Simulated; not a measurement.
# InSe: from the listed structure to its properties, part 2 of 4

The task, for InSe: relax cell and atoms and compute bands, density of states and charges.

DFT PBEsol, scalar-relativistic, plane waves, PAW. The steps go on from the part before.

## 3. Relaxing cell and atoms

File input.yaml:

```yaml
crystal:
  lattice:
    - [4.0473293151, 0.0, 0.0]
    - [-2.0236646576, 3.5050900044, 0.0]
    - [0.0, 0.0, 18.05206491]
  atoms:
    - { symbol: In, position: [0.0, 0.0, 0.57739368] }
    - { symbol: In, position: [0.0, 0.0, 0.42260632] }
    - { symbol: In, position: [0.33333333, 0.66666667, 0.92260951] }
    - { symbol: In, position: [0.33333333, 0.66666667, 0.07739049] }
    - { symbol: Se, position: [0.66666667, 0.33333333, 0.85300007] }
    - { symbol: Se, position: [0.66666667, 0.33333333, 0.14699993] }
    - { symbol: Se, position: [0.33333333, 0.66666667, 0.64701572] }
    - { symbol: Se, position: [0.33333333, 0.66666667, 0.35298428] }
basis:
  ecutwfc: 420
kpoints:
  mp_grid: { grid: [9, 9, 2] }
hamiltonian:
  xc: pbesol
scf:
  occupations: { method: gaussian, width: 0.02 }
output:
  forces: true
  stress: true
  eigenvalues: true
relax:
  adjacent_minimum: "off"
  f_tol: 0.005
  max_steps: 80
  cell: { stress_tol: 0.05 }
```

On the command line:

```sh
> dft run input.yaml --threads 4 --pin off --max-ram 10240MiB --backend cpu --events-out ev --progress --plain --runs-dir out
```

Standard output:

```text
Warning: RAYON_NUM_THREADS=4 ignored (pool sized by the plan → 4); use --threads N
Engine: dft, x86_64-unknown-linux-gnu
Pseudopotentials: kind: paw
Pseudopotential: In, paw, valence charge 13, recommended cutoff 420 eV (normal), In.paw
Pseudopotential: Se, paw, valence charge 16, recommended cutoff 420 eV (normal), Se.paw
Functional definition: PBEsol
  exchange = pbesol_x
  correlation = pbesol_c
Crystal: 8 atoms, lattice volume = 256.091 Å³
Basis set: ecut = 420 eV, 4981 PW (Γ), exchange–correlation on 60×60×250 points (8 copies of the dense FFT grid, shifted against one another)
Bands: 70, of which v1, the nominal top of the filled ones, is band 58 counted from 1 (57 counted from 0)
Symmetry: 12 space group operations
Space group: P-6m2 (ITA 187), of the structure as read, at distance tolerance 6.4e-5 Å
k-points: 24 of 162 (time reversal used)
Non-local potential: In, projectors of the file, l = 0: 2, l = 1: 2, l = 2: 2, l = 3: 2
Non-local potential: Se, projectors of the file, l = 0: 2, l = 1: 2, l = 2: 3, l = 3: 1
PAW form: soft (Blöchl's): semilocal exchange-correlation on the pseudo side does not see the compensation charge
PAW frozen core: In, regenerated for the run's functional, and the local potential with it (the file was generated under x = pbe(κ = 0.804, μ = 0.2195149727645171), c = pbe(β = 0.06672455060314922))
PAW frozen core: Se, regenerated for the run's functional, and the local potential with it (the file was generated under x = pbe(κ = 0.804, μ = 0.2195149727645171), c = pbe(β = 0.06672455060314922))
PAW one-centre angular grid: In, 590 points (default); XC on 64 Gauss nodes
PAW one-centre angular grid: Se, 590 points (default); XC on 64 Gauss nodes
Initial density: superposition of atomic densities (neutral atoms: chi_scale 0, normalization atom), corrected by the library's trained network
Initial wavefunctions: pseudopotential atomic-orbital guess
Functional: x = pbesol(κ = 0.804, μ = 0.12345679012345678), c = pbesol(β = 0.046)
SCF iter   1: F=—  HF=-43802.288461 eV  |F-HF|=—  |Δ(HF+E_count)|=         —  Δρ=4.16e-3  dr2=8.30e-2  ethr=1.77e-3  ⟨swp⟩=6.3  Hψ=6698  notcnv=0
preconditioner: auto → Resta (q_TF=auto, 2.391 Å⁻¹)  ε∞=3.2  [insulator: Δε(μ)=0.630 eV  Ē_g=13.777 eV  σ=0.020 eV  W_gap=1.00  n_scr=66 (ndim 8)  ℏωp=20.2 eV  f_vac=0.164  D(μ)=0.00/eV (n_scr^D=0)  ε∞_Penn≈3.2]
SCF iter   2: F=—  HF=-43802.268730 eV  |F-HF|=—  |Δ(HF+E_count)|=   1.97e-2  Δρ=1.45e-3  dr2=6.02e-3  ethr=7.15e-5  ⟨swp⟩=3.1  Hψ=2666  notcnv=0  defer=176
SCF iter   3: F=—  HF=-43802.268026 eV  |F-HF|=—  |Δ(HF+E_count)|=   7.05e-4  Δρ=6.28e-4  dr2=1.31e-3  ethr=5.19e-6  ⟨swp⟩=2.0  Hψ=2441  notcnv=0  defer=176
SCF iter   4: F=—  HF=-43802.268180 eV  |F-HF|=—  |Δ(HF+E_count)|=   1.54e-4  Δρ=1.82e-4  dr2=1.20e-4  ethr=1.13e-6  ⟨swp⟩=2.0  Hψ=1854  notcnv=0  defer=176
SCF iter   5: F=—  HF=-43802.268254 eV  |F-HF|=—  |Δ(HF+E_count)|=   7.43e-5  Δρ=4.51e-5  dr2=6.15e-6  ethr=1.04e-7  ⟨swp⟩=2.0  Hψ=1905  notcnv=0  defer=176
SCF iter   6: F=—  HF=-43802.268236 eV  |F-HF|=—  |Δ(HF+E_count)|=   1.84e-5  Δρ=9.34e-6  dr2=3.00e-7  ethr=5.30e-9  ⟨swp⟩=2.1  Hψ=2348  notcnv=0  defer=176
SCF iter   7: F=-43802.268236 eV  HF=-43802.268236 eV  |F-HF|=4.07e-8  |Δ(HF+E_count)|=   5.36e-7  Δρ=2.80e-6  dr2=2.52e-8  ethr=8.62e-11  ⟨swp⟩=10.0  Hψ=7917  notcnv=0
SCF 1 converged in 7 iterations: F = -43802.268236 eV  dr2 = 2.52e-8
relax step   1: F+E_penalty+E_count = -43802.26823649 eV  Δ(F+E_penalty+E_count) = +0.000e0 eV  max|allowed force component| = 6.110e-2 eV/Å  Δτ_max = 0.0000 Å  P = -0.793 GPa  Ω = 256.091 Å³  (7 SCF iters, dr2 threshold 1.00e-7 eV, accepted)
Crystal: 8 atoms, lattice volume = 241.789 Å³
Basis set: ecut = 420 eV, 4799 PW (Γ), exchange–correlation on 60×60×250 points (8 copies of the dense FFT grid, shifted against one another)
Initial density: handed on by an earlier stage of this run
Initial wavefunctions: those handed on with the density
iter 1 solved again at ethr=2.84e-4 eV; its pass at ethr=3.10e-3 eV (dr2=3.30e-1 eV) is discarded
SCF iter   1: F=—  HF=-43802.355866 eV  |F-HF|=—  |Δ(HF+E_count)|=         —  Δρ=6.37e-3  dr2=3.31e-1  ethr=2.84e-4  ⟨swp⟩=2.5  Hψ=7313  notcnv=0
preconditioner: auto → Resta (q_TF=auto, 2.414 Å⁻¹)  ε∞=3.2  [insulator: Δε(μ)=0.861 eV  Ē_g=13.954 eV  σ=0.020 eV  W_gap=1.00  n_scr=66 (ndim 8)  ℏωp=20.8 eV  f_vac=0.114  D(μ)=0.00/eV (n_scr^D=0)  ε∞_Penn≈3.2]
SCF iter   2: F=—  HF=-43802.288369 eV  |F-HF|=—  |Δ(HF+E_count)|=   6.75e-2  Δρ=2.48e-3  dr2=1.39e-2  ethr=2.84e-4  ⟨swp⟩=3.0  Hψ=2431  notcnv=0
SCF iter   3: F=—  HF=-43802.284915 eV  |F-HF|=—  |Δ(HF+E_count)|=   3.45e-3  Δρ=1.14e-3  dr2=3.05e-3  ethr=1.20e-5  ⟨swp⟩=3.1  Hψ=3366  notcnv=0  defer=8
SCF iter   4: F=—  HF=-43802.284653 eV  |F-HF|=—  |Δ(HF+E_count)|=   2.61e-4  Δρ=2.83e-4  dr2=2.90e-4  ethr=2.63e-6  ⟨swp⟩=2.0  Hψ=3150  notcnv=0  defer=8
SCF iter   5: F=—  HF=-43802.284701 eV  |F-HF|=—  |Δ(HF+E_count)|=   4.79e-5  Δρ=8.90e-5  dr2=3.26e-5  ethr=2.50e-7  ⟨swp⟩=2.0  Hψ=3064  notcnv=0  defer=8
SCF iter   6: F=—  HF=-43802.284720 eV  |F-HF|=—  |Δ(HF+E_count)|=   1.89e-5  Δρ=3.12e-5  dr2=4.16e-6  ethr=2.81e-8  ⟨swp⟩=2.0  Hψ=3064  notcnv=0  defer=8
SCF iter   7: F=-43802.284729 eV  HF=-43802.284729 eV  |F-HF|=5.17e-7  |Δ(HF+E_count)|=   8.50e-6  Δρ=9.36e-6  dr2=2.90e-7  ethr=6.90e-10  ⟨swp⟩=7.8  Hψ=7318  notcnv=0
SCF 2 converged in 7 iterations: F = -43802.284729 eV  dr2 = 2.90e-7
relax step   2: F+E_penalty+E_count = -43802.28472928 eV  Δ(F+E_penalty+E_count) = -1.649e-2 eV  max|allowed force component| = 2.270e-1 eV/Å  Δτ_max = 0.0808 Å  P = +0.246 GPa  Ω = 241.789 Å³  energy of the carried Pulay correction = +2.378e-3 eV  (7 SCF iters, dr2 threshold 8.00e-7 eV, accepted)
Crystal: 8 atoms, lattice volume = 243.806 Å³
iter 1 solved again at ethr=1.65e-5 eV; its pass at ethr=3.10e-3 eV (dr2=1.91e-2 eV) is discarded
SCF iter   1: F=—  HF=-43802.307883 eV  |F-HF|=—  |Δ(HF+E_count)|=         —  Δρ=1.98e-3  dr2=1.88e-2  ethr=1.65e-5  ⟨swp⟩=3.5  Hψ=8208  notcnv=0
preconditioner: auto → Resta (q_TF=auto, 2.411 Å⁻¹)  ε∞=3.2  [insulator: Δε(μ)=0.727 eV  Ē_g=13.883 eV  σ=0.020 eV  W_gap=1.00  n_scr=66 (ndim 8)  ℏωp=20.7 eV  f_vac=0.122  D(μ)=0.00/eV (n_scr^D=0)  ε∞_Penn≈3.2]
SCF iter   2: F=—  HF=-43802.303986 eV  |F-HF|=—  |Δ(HF+E_count)|=   3.90e-3  Δρ=6.58e-4  dr2=6.40e-4  ethr=1.62e-5  ⟨swp⟩=2.9  Hψ=2941  notcnv=0
SCF iter   3: F=—  HF=-43802.303816 eV  |F-HF|=—  |Δ(HF+E_count)|=   1.69e-4  Δρ=3.26e-4  dr2=1.90e-4  ethr=5.52e-7  ⟨swp⟩=2.1  Hψ=3073  notcnv=0
SCF iter   4: F=—  HF=-43802.303787 eV  |F-HF|=—  |Δ(HF+E_count)|=   2.98e-5  Δρ=6.77e-5  dr2=1.71e-5  ethr=1.63e-7  ⟨swp⟩=2.5  Hψ=2588  notcnv=0
SCF iter   5: F=—  HF=-43802.303783 eV  |F-HF|=—  |Δ(HF+E_count)|=   3.44e-6  Δρ=1.91e-5  dr2=1.19e-6  ethr=1.47e-8  ⟨swp⟩=2.0  Hψ=3072  notcnv=0
SCF iter   6: F=-43802.303784 eV  HF=-43802.303784 eV  |F-HF|=1.38e-7  |Δ(HF+E_count)|=   4.59e-7  Δρ=7.44e-6  dr2=1.82e-7  ethr=6.90e-10  ⟨swp⟩=6.0  Hψ=6996  notcnv=0
SCF 3 converged in 6 iterations: F = -43802.303784 eV  dr2 = 1.82e-7
relax step   3: F+E_penalty+E_count = -43802.30378376 eV  Δ(F+E_penalty+E_count) = -1.905e-2 eV  max|allowed force component| = 8.367e-3 eV/Å  Δτ_max = 0.0242 Å  P = -0.023 GPa  Ω = 243.806 Å³  energy of the carried Pulay correction = +2.028e-3 eV  (6 SCF iters, dr2 threshold 8.00e-7 eV, accepted)
[... 12 lines left out ...]
relax step   4: F+E_penalty+E_count = -43802.31464814 eV  Δ(F+E_penalty+E_count) = -1.086e-2 eV  max|allowed force component| = 2.812e-2 eV/Å  Δτ_max = 0.0466 Å  P = -0.100 GPa  Ω = 240.496 Å³  energy of the carried Pulay correction = +2.604e-3 eV  (7 SCF iters, dr2 threshold 2.97e-7 eV, accepted)
[... 13 lines left out ...]
relax step   5: F+E_penalty+E_count = -43802.31391834 eV  Δ(F+E_penalty+E_count) = +7.298e-4 eV  max|allowed force component| = 2.690e-2 eV/Å  Δτ_max = 0.1294 Å  P = +0.309 GPa  Ω = 229.458 Å³  energy of the carried Pulay correction = +4.624e-3 eV  (8 SCF iters, dr2 threshold 2.51e-7 eV, rejected (line search))
[... 16 lines left out ...]
relax step   6: F+E_penalty+E_count = -43802.32128237 eV  Δ(F+E_penalty+E_count) = -6.634e-3 eV  max|allowed force component| = 2.732e-3 eV/Å  Δτ_max = 0.0442 Å  P = -0.079 GPa  Ω = 236.959 Å³  energy of the carried Pulay correction = +3.234e-3 eV  (11 SCF iters, accepted)
[... 13 lines left out ...]
relax step   7: F+E_penalty+E_count = -43802.32245885 eV  Δ(F+E_penalty+E_count) = -1.176e-3 eV  max|allowed force component| = 5.171e-3 eV/Å  Δτ_max = 0.0356 Å  P = +0.057 GPa  Ω = 233.784 Å³  energy of the carried Pulay correction = +3.813e-3 eV  (8 SCF iters, dr2 threshold 3.39e-8 eV, accepted)
[... 12 lines left out ...]
relax step   8: F+E_penalty+E_count = -43802.32259660 eV  Δ(F+E_penalty+E_count) = -1.377e-4 eV  max|allowed force component| = 1.168e-3 eV/Å  Δτ_max = 0.0095 Å  P = +0.003 GPa  Ω = 234.684 Å³  energy of the carried Pulay correction = +3.648e-3 eV  (7 SCF iters, dr2 threshold 1.75e-8 eV, accepted)
Basis set: ecut = 420 eV, 4629 PW (Γ), exchange–correlation on 54×54×240 points (8 copies of the dense FFT grid, shifted against one another)
Initial wavefunctions: pseudopotential atomic-orbital guess (no wavefunctions were taken with the density)
iter 1 solved again at ethr=3.19e-8 eV; its pass at ethr=3.10e-3 eV (dr2=3.70e-5 eV) is discarded
SCF iter   1: F=—  HF=-43802.319449 eV  |F-HF|=—  |Δ(HF+E_count)|=         —  Δρ=1.07e-4  dr2=4.75e-6  ethr=3.19e-8  ⟨swp⟩=3.1  Hψ=11625  notcnv=0
preconditioner: auto → Resta (q_TF=auto, 2.426 Å⁻¹)  ε∞=3.3  [insulator: Δε(μ)=0.370 eV  Ē_g=13.890 eV  σ=0.020 eV  W_gap=1.00  n_scr=66 (ndim 8)  ℏωp=21.1 eV  f_vac=0.078  D(μ)=0.00/eV (n_scr^D=0)  ε∞_Penn≈3.3]
SCF iter   2: F=—  HF=-43802.319490 eV  |F-HF|=—  |Δ(HF+E_count)|=   4.11e-5  Δρ=5.26e-5  dr2=1.14e-6  ethr=4.09e-9  ⟨swp⟩=2.0  Hψ=2640  notcnv=0
SCF iter   3: F=—  HF=-43802.319491 eV  |F-HF|=—  |Δ(HF+E_count)|=   1.04e-6  Δρ=1.31e-5  dr2=9.72e-8  ethr=9.85e-10  ⟨swp⟩=2.0  Hψ=2530  notcnv=0
SCF iter   4: F=—  HF=-43802.319491 eV  |F-HF|=—  |Δ(HF+E_count)|=   5.67e-8  Δρ=1.13e-6  dr2=8.31e-9  ethr=8.38e-11  ⟨swp⟩=2.2  Hψ=3073  notcnv=0
SCF iter   5: F=—  HF=-43802.319491 eV  |F-HF|=—  |Δ(HF+E_count)|=   2.97e-9  Δρ=3.78e-7  dr2=1.74e-10  ethr=7.16e-12  ⟨swp⟩=2.0  Hψ=3072  notcnv=0
SCF iter   6: F=-43802.319491 eV  HF=-43802.319491 eV  |F-HF|=4.37e-11  |Δ(HF+E_count)|=  1.38e-10  Δρ=1.12e-7  dr2=2.63e-11  ethr=1.00e-12  ⟨swp⟩=4.1  Hψ=4994  notcnv=0
SCF 9 converged in 6 iterations: F = -43802.319491 eV  dr2 = 2.63e-11
relax step   9: F+E_penalty+E_count = -43802.31949139 eV  Δ(F+E_penalty+E_count) = +3.105e-3 eV  max|allowed force component| = 9.885e-4 eV/Å  Δτ_max = 0.0000 Å  P = -0.002 GPa  Ω = 234.684 Å³  stress off target by 2.82e-3 GPa  SCF on the basis re-selected at this cell (its energy is not comparable with the rows above)  (6 SCF iters)
basis re-selected at this cell: Δ(F+E_penalty+E_count) = +3.105e-3 eV, ΔP = -0.005 GPa vs the last step (what re-selecting the basis moved, of the pressure what is left beyond the Pulay correction that the steps carried, after the strain that the cell walked since its last selection, with what the two solves' SCF thresholds leave and, on support functions, any second-order correction that the steps lacked; it is no measure of the basis error at this ecutwfc). The dense FFT grid was sized anew with the basis: this SCF ran on 27×27×120 points, the steps before it on 30×30×125, so part of this shift can come from that change (see relax.cell in the input reference). This SCF's stress stands 2.82e-3 GPa from its target on what of the cell is left free (relax.cell.stress_tol is 5.00e-2 GPa) and its largest allowed force component is 9.88e-4 eV/Å (relax.f_tol is 5.00e-3 eV/Å): within both
SCF converged after 6 iterations
Free energy (F): -43802.319491 eV
Harris-Foulkes:  -43802.319491 eV  (|F-HF|=4.37e-11)
Internal energy: -43802.319491 eV  (E = F + TS)
E sigma→0 (E₀):  -43802.319491 eV
Fermi energy:    7.266103 eV
--- Per-component energies (eV) ---
  E_band       = -1846.774290
  E_kinetic    = 1446.214602
  E_local      = -15854.788879  (includes V_loc(G=0)·N_el)
  E_nonlocal   = -896.880549
  E_hartree    = 7294.860863
  E_xc         = -1265.797651
  E_vxc        = -789.986447  (∫ρ·V_xc dr)
  E_paw        = -23808.207857  (= ΣΔE_a)
  E_vpaw       = -341.052782  (= ΣTr[D̂ρ^β])
  E_aug_tail   = -0.002311  (compensation charges beyond the density's cutoff)
  E_ewald      = -10722.695121
  E_core_change = 4.977412  (= ΣΔE_core)
  E_smearing   = -0.000000  (= −TS)
  E_closure    = -0.000000  (closes the sum)
  Σ components = -43802.319491   (vs F -43802.319491, Δ=0.00e0)
--- Forces (eV/Å), atoms counted from 1 ---
  atom   1  In    -0.00000000     0.00000000    -0.00034319
  atom   2  In     0.00000000     0.00000000     0.00034319
  atom   3  In     0.00000000     0.00000000     0.00038194
  atom   4  In     0.00000000     0.00000000    -0.00038194
  atom   5  Se    -0.00000000    -0.00000000     0.00096194
  atom   6  Se     0.00000000    -0.00000000    -0.00096194
  atom   7  Se    -0.00000000    -0.00000000    -0.00098846
  atom   8  Se    -0.00000000    -0.00000000     0.00098846
  max |Σ_I F_I| component: 1.39e-17 eV/Å
--- Stress (GPa, compression-positive) ---
       -0.002817       0.000000       0.000000
        0.000000      -0.002817       0.000000
        0.000000       0.000000      -0.001433
  P = ⅓ Tr σ = -0.0024 GPa (-0.024 kbar)
--- Band table (eV; the first three rows and the last of 24) ---
  k-point 0: bands = ["-40.4158", "-40.4158", "-40.4158", "-40.4158", "-40.4137", "-40.4137", "-40.4136", "-40.4136", "-40.3883", "-40.3883", "-40.3883", "-40.3883", "-40.3858", "-40.3858", "-40.3858", "-40.3858", "-40.3779", "-40.3779", "-40.3753", "-40.3753", "-7.6679", "-7.6624", "-7.4688", "-7.4688", "-7.4632", "-7.4632", "-7.3788", "-7.3788", "-7.3732", "-7.3732", "-7.3694", "-7.3694", "-7.3637", "-7.3637", "-7.1856", "-7.1856", "-7.1827", "-7.1800", "-7.1800", "-7.1718", "-6.4417", "-6.2872", "-6.1989", "-6.0376", "0.7165", "1.0466", "2.7805", "3.6564", "5.5529", "5.7405", "5.7405", "5.8147", "5.8147", "5.8967", "5.8967", "5.9778", "5.9778", "7.0810", "7.4512", "8.7286", "9.0997", "9.1704", "11.3223", "11.3223", "11.4021", "11.4021", "12.3250", "12.5617", "12.5617", "12.6842"]
  k-point 1: bands = ["-40.4158", "-40.4158", "-40.4158", "-40.4158", "-40.4137", "-40.4137", "-40.4137", "-40.4137", "-40.3883", "-40.3883", "-40.3883", "-40.3883", "-40.3858", "-40.3858", "-40.3858", "-40.3858", "-40.3779", "-40.3779", "-40.3753", "-40.3753", "-7.6678", "-7.6624", "-7.4688", "-7.4688", "-7.4632", "-7.4632", "-7.3788", "-7.3788", "-7.3732", "-7.3732", "-7.3694", "-7.3694", "-7.3637", "-7.3637", "-7.1856", "-7.1856", "-7.1800", "-7.1800", "-7.1797", "-7.1750", "-6.3874", "-6.3866", "-6.0962", "-6.0950", "0.8608", "0.8636", "3.1851", "3.1906", "5.7670", "5.7670", "5.7705", "5.7705", "5.9442", "5.9442", "5.9480", "5.9480", "6.1587", "6.1900", "8.2242", "8.2821", "9.1498", "9.1669", "11.3577", "11.3577", "11.3637", "11.3637", "12.5402", "12.5872", "12.6200", "12.6200"]
  k-point 2: bands = ["-40.4158", "-40.4158", "-40.4157", "-40.4157", "-40.4136", "-40.4136", "-40.4136", "-40.4136", "-40.3883", "-40.3883", "-40.3883", "-40.3883", "-40.3858", "-40.3858", "-40.3858", "-40.3858", "-40.3779", "-40.3779", "-40.3753", "-40.3753", "-7.6683", "-7.6629", "-7.5170", "-7.5087", "-7.4671", "-7.4614", "-7.4397", "-7.4299", "-7.3730", "-7.3698", "-7.3674", "-7.3642", "-7.3628", "-7.3571", "-7.2212", "-7.2142", "-7.1867", "-7.1811", "-7.1238", "-7.1185", "-6.3012", "-6.1585", "-6.0712", "-5.9196", "0.8034", "1.0875", "2.8346", "3.4501", "4.9254", "5.0792", "5.1691", "5.5103", "5.5702", "5.6612", "5.7580", "5.8585", "5.9250", "6.9921", "8.2495", "9.0417", "9.7037", "9.7248", "10.7620", "10.8330", "11.4361", "11.5376", "11.9353", "12.1996", "12.5578", "12.8072"]
  k-point 23: bands = ["-40.4156", "-40.4156", "-40.4156", "-40.4156", "-40.4135", "-40.4135", "-40.4135", "-40.4135", "-40.3883", "-40.3883", "-40.3883", "-40.3883", "-40.3858", "-40.3858", "-40.3858", "-40.3858", "-40.3778", "-40.3778", "-40.3751", "-40.3751", "-7.8003", "-7.7952", "-7.7036", "-7.6987", "-7.6023", "-7.5968", "-7.4909", "-7.4852", "-7.3697", "-7.3640", "-7.3284", "-7.3227", "-7.3169", "-7.3113", "-7.2237", "-7.2186", "-7.2181", "-7.2130", "-7.0135", "-7.0082", "-4.9645", "-4.9619", "-4.8938", "-4.8912", "0.8242", "0.8336", "1.5843", "1.6011", "3.0790", "3.1288", "3.3647", "3.4367", "4.4957", "4.5778", "4.6937", "4.9915", "5.2176", "5.4951", "8.6778", "8.8843", "9.3950", "9.6163", "10.1845", "10.4944", "11.2087", "11.6407", "12.7645", "12.8111", "13.5932", "13.6409"]
--- Relaxed structure (8 steps of the walk, 7 accepted, 1 SCFs on fresh bases) ---
  F+E_penalty+E_count = -43802.31949139 eV   max|allowed force component| = 9.885e-4 eV/Å   (the final SCF, on the basis selected at the relaxed cell)
  cell:  # Å, volume = 234.6835 Å³
    - [4.0083553013202975, 2.8589485529403138e-11, 0.0]
    - [-2.004177650684908, 3.4713375183231108, 0.0]
    - [0.0, 0.0, 16.86628946873198]
  atoms:
    - { symbol: In, position: [2.77555757190265e-17, -6.476300983873252e-17, 0.5823131417527196] }
    - { symbol: In, position: [2.77555757190265e-17, -6.476300983873252e-17, 0.41768685824728025] }
    - { symbol: In, position: [0.33333333333333326, 0.6666666666666666, 0.91769331708281] }
    - { symbol: In, position: [0.33333333333333326, 0.6666666666666666, 0.08230668291718989] }
    - { symbol: Se, position: [0.6666666666666667, 0.33333333333333326, 0.8419436796512642] }
    - { symbol: Se, position: [0.6666666666666667, 0.33333333333333326, 0.15805632034873562] }
    - { symbol: Se, position: [0.33333333333333326, 0.6666666666666666, 0.6580510013275956] }
    - { symbol: Se, position: [0.33333333333333326, 0.6666666666666666, 0.3419489986724039] }
```

Wall time 52 s (4 threads of Intel Xeon 6975P-C (Granite Rapids), shared host); peak memory 0.99 GiB.

Relaxation path:

```
step  E - E(step 1) (eV/cell)  largest force component (eV/Å)  pressure (GPa)  volume (Å³)
   1                   0.0000                          0.0611           -0.79       256.09
   2                  -0.0165                          0.2270            0.25       241.79
   3                  -0.0355                          0.0084           -0.02       243.81
   4                  -0.0464                          0.0281           -0.10       240.50
   5                  -0.0457                          0.0269            0.31       229.46
   6                  -0.0530                          0.0027           -0.08       236.96
   7                  -0.0542                          0.0052            0.06       233.78
   8                  -0.0544                          0.0012            0.00       234.68
   9                  -0.0513                          0.0010            0.00       234.68
```

Step 1 is the start. Step 9 repeats the geometry before it on a plane-wave basis chosen anew for that cell, so its energy need not be comparable with the rows above. Step 5 was tried and not accepted.

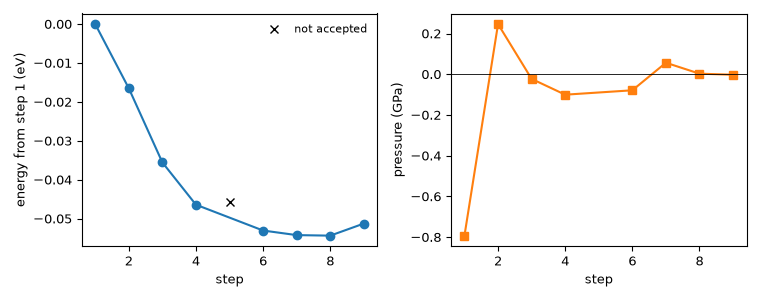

Energy and pressure along the relaxation.

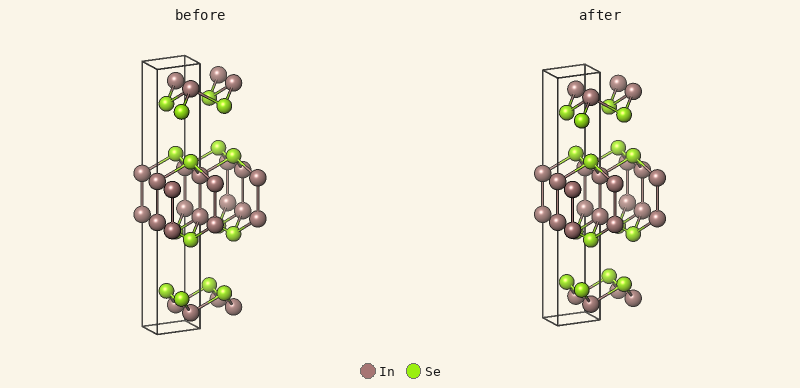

Before and after, at one scale.

|  | before | after | change |
| --- | --- | --- | --- |
| a (Å) | 4.047 | 4.008 | -1.0 % |
| b (Å) | 4.047 | 4.008 | -1.0 % |
| c (Å) | 18.052 | 16.866 | -6.6 % |
| volume (Å³/atom) | 32.01 | 29.34 | -8.4 % |
| shortest distance (Å) | 2.653 | 2.643 | -0.4 % |
| space group (0.01 Å) | P-6m2 | P-6m2 | same |

The run keeps the 12 symmetry operations of the start, so it could not have lowered the symmetry.

(Continued in part 3 of 4.)
